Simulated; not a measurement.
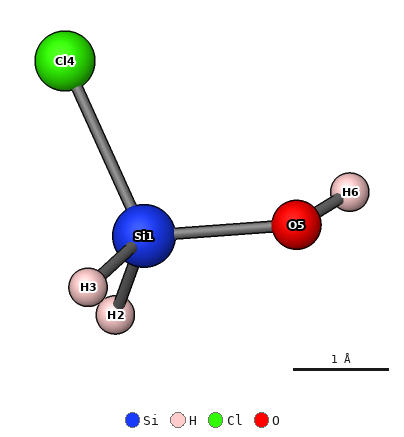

Fig. 1: The structure as given in the input (ball-and-stick view, seen at a tilt; atoms are numbered from 1 in the order of the input). Bond lengths as drawn: Cl–Si 2.06 Å, H–O 0.96 Å, H–Si 1.47 to 1.48 Å and O–Si 1.63 Å.

# SiH3ClO: single-point calculation

The run: single-point calculation of SiH3ClO. Method and program: RKS CAM-B3LYP-D4/def2-TZVPP.

The geometry comes from this level: PBE0-D4/def2-TZVP.

Input file:
```yaml
crystal:
  periodic: [false, false, false]
  atoms:
    - {symbol: Si, position_ang: [-0.565022, 0.812087, -0.275427]}
    - {symbol: H, position_ang: [-0.755798, 1.412422, -1.615699]}
    - {symbol: H, position_ang: [-1.765283, 0.106399, 0.208748]}
    - {symbol: Cl, position_ang: [-0.168364, 2.379104, 0.993848]}
    - {symbol: O, position_ang: [0.644269, -0.284682, -0.261526]}
    - {symbol: H, position_ang: [1.518411, -0.007635, -0.540397]}
basis:
  gaussian: {orbitals: def2-TZVPP}
hamiltonian: {xc: {name: CAM-B3LYP}, dispersion: d4}
```

Run as:
```bash
dft run in.yaml --threads 4 --pin off --events-out ev --progress --plain --max-ram 9574MiB
```

Output:
```
Functional definition: CAM-B3LYP
  name "CAM-B3LYP"
  cite "Yanai, Tew & Handy, Chem. Phys. Lett. 393, 51 (2004) doi:10.1016/j.cplett.2004.06.011"
  cite "Iikura, Tsuneda, Yanai & Hirao, J. Chem. Phys. 115, 3540 (2001) doi:10.1063/1.1383587"
  cite "Becke, Phys. Rev. A 38, 3098 (1988) doi:10.1103/PhysRevA.38.3098"
  cite "Lee, Yang & Parr, Phys. Rev. B 37, 785 (1988) doi:10.1103/PhysRevB.37.785"
  cite "Vosko, Wilk & Nusair, Can. J. Phys. 58, 1200 (1980) doi:10.1139/p80-159"
  parameter alpha = 0.19
  parameter beta = 0.46
  parameter omega = 0.33/bohr
  parameter ac = 0.81
  # Exact exchange under (alpha + beta erf(omega r))/r, Becke's under what is left of 1/r.
  exchange = (1 - alpha - beta)*b88_x + beta*b88_x_sr(omega) + alpha*exact_x + beta*exact_x_lr(omega)
  correlation = (1 - ac)*vwn5_c + ac*lyp_c
932 factors; their error is unknown
201 factors; integrals over basis functions are off by at most 1.3e-5 eV
mean field evaluation 1: about -22496.3925 eV, gradient 5.1e1 eV
mean field evaluation 2: about -22492.5659 eV, gradient 7.0e1 eV
mean field evaluation 4: about -22500.3671 eV, gradient 1.6e0 eV
mean field evaluation 8: about -22500.3689 eV, gradient 7.4e-2 eV
mean field evaluation 16: about -22500.4031 eV, gradient 1.5e-5 eV
mean field -22500.40307390 eV, -826.8745616450 hartree, gradient 1.5e-5 eV, S^2 0.000000; 0 other end points of the search recorded, 0 dependent functions left out
reference -22500.40318672 eV, -826.8745657910 hartree; 21, 21 occupied and 136, 136 virtual orbitals, 932 factors
Total energy: -22500.49411735 eV, -826.8779074299 hartree
```

Summary:

```csv
quantity,value
outcome,converged
total energy,−22500.4941 eV
mean-field energy,−22500.4032 eV
dispersion energy,−0.0909 eV
SCF solution under orbital rotations,stable
hardware,"4 threads of Arm Neoverse V2, 23 GiB of memory available, shared host"
wall time,1.1 s (CPU time 3.9 s)
peak memory,0.42 GiB
```
